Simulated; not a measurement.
Consider Tc3Pd.

Space group P-6m2; the calculation finds a residual pressure of about −7 GPa at this fixed cell. The cell comes from a database of computed structures, not from a measurement.

Input

```
crystal:
  lattice:
    - [2.7519584, 0.0, 0.0]
    - [-1.3759792, 2.3832658845, 0.0]
    - [0.0, 0.0, 8.964515]
  atoms:
    - { symbol: Tc, position: [0.0, 0.0, 0.0] }
    - { symbol: Tc, position: [0.33333333, 0.66666667, 0.755744] }
    - { symbol: Tc, position: [0.33333333, 0.66666667, 0.244256] }
    - { symbol: Pd, position: [0.0, 0.0, 0.5] }
basis:
  ecutwfc: 600
  fft_grid_basis: typed
kpoints:
  mp_grid: { grid: [15, 15, 4] }
hamiltonian:
  xc: r2scan
  pseudopotentials: { kind: paw }
scf:
  occupations: { method: gaussian, width: 0.05 }
output:
  forces: true
  stress: true
  eigenvalues: true
  bader: true
  write_density: true
  volumetric_format: npy
  elf: true
```

Command:

```sh
dft run input.yaml --threads 1 --pin off --max-ram 2560MiB --backend cpu --events-out ev --progress --plain --runs-dir out
```

The picture shows the conventional cell (a = 2.75 Å, b = 2.75 Å, c = 8.96 Å, α = 90.00°, β = 90.00°, γ = 120.00°).

Theory: DFT r2SCAN, scalar-relativistic, plane waves, PAW.

How does the converged density differ from a superposition of free atoms?

Tc–Tc (2.71 Å): Δρ is +0.05 e/Å³ at the midpoint.
- Pd–Pd (2.75 Å): Δρ is +0.04 e/Å³ at the midpoint.
- Pd–Tc (2.79 Å): Δρ is +0.04 e/Å³ at the midpoint.
- Over the whole cell, outside the masked cores, the largest gain, 0.05 e/Å³, lies 1.5 Å from a palladium nucleus and 1.8 Å from a technetium one, and the largest loss lies at the edge of the masked core of Pd.
- The rearranged charge, half the integral of |Δρ|, is about 0.25 e an atom.
- Bader charges: Tc +0.10 and Pd −0.29 e. Among metals such charges hang on how the charge between the atoms is shared out.

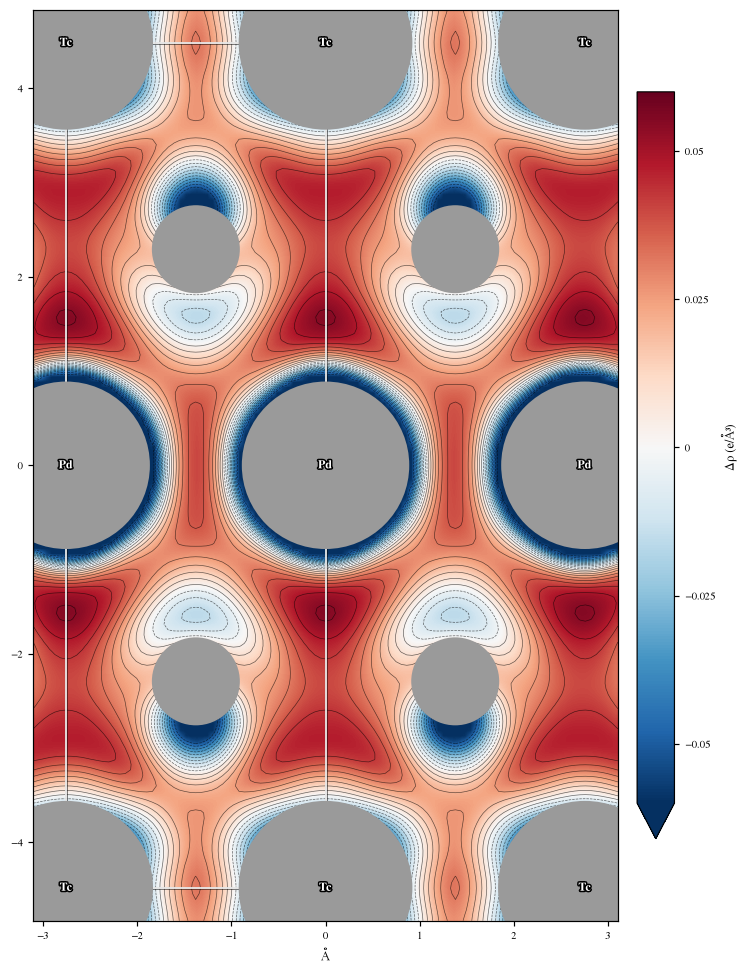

Computed deformation density: a map on the (100) plane of the conventional cell, with grey discs over the atomic cores.

Cores are masked to 0.9 Å (Tc) and 0.9 Å (Pd).

In a PAW calculation such maps are meaningful between the atoms, not at the nuclei.

The run behind this (4 atoms in its input) needed 2.5 min (wall time) on one thread of Arm Neoverse N1, with a peak memory of 0.57 GiB. The host was shared, and the program was a development build.
